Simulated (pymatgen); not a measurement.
# Replacing Ti by Ce in TiMo: what the powder lines tell

TiMo, orthorhombic, space group Cmmm (No. 65); a = 3.187 Å, b = 4.721 Å and c = 4.251 Å (computed by DFT). Kinematic patterns for Mo Kα₁ radiation (0.7093 Å), with 10 %, 20 % and 30 % of the Ti atoms replaced at random by Ce. Each pattern is scaled to its strongest line.

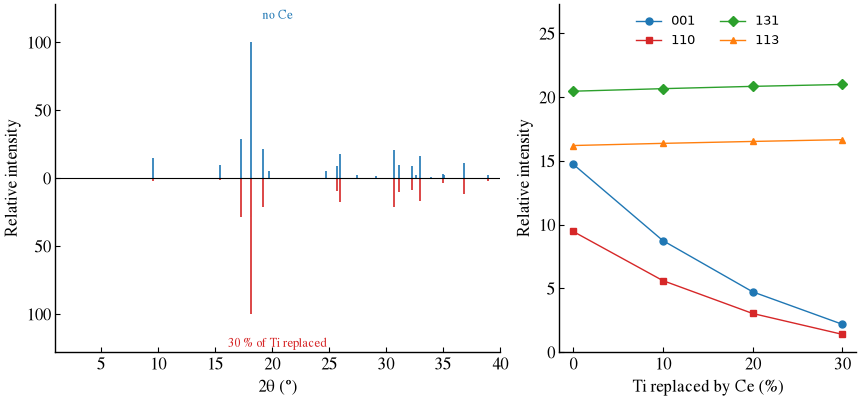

(001) at 9.57° changes most, from 15 % of the strongest line to 2 %. Ce has 58 electrons, Ti 22, so the site scatters X-rays more strongly, and lines in which it adds to or cancels the other atoms grow or fade. The cell was kept fixed, so the lines stay where they are; in a real solid solution the lattice constants would change too and shift them. Whether TiMo takes this structure at room conditions isn't tested here.

Wall times of the underlying runs (pymatgen, X-ray powder pattern, TiMo): 4 runs, 1.9 s each, on 1 thread of Arm Neoverse N1, shared host.
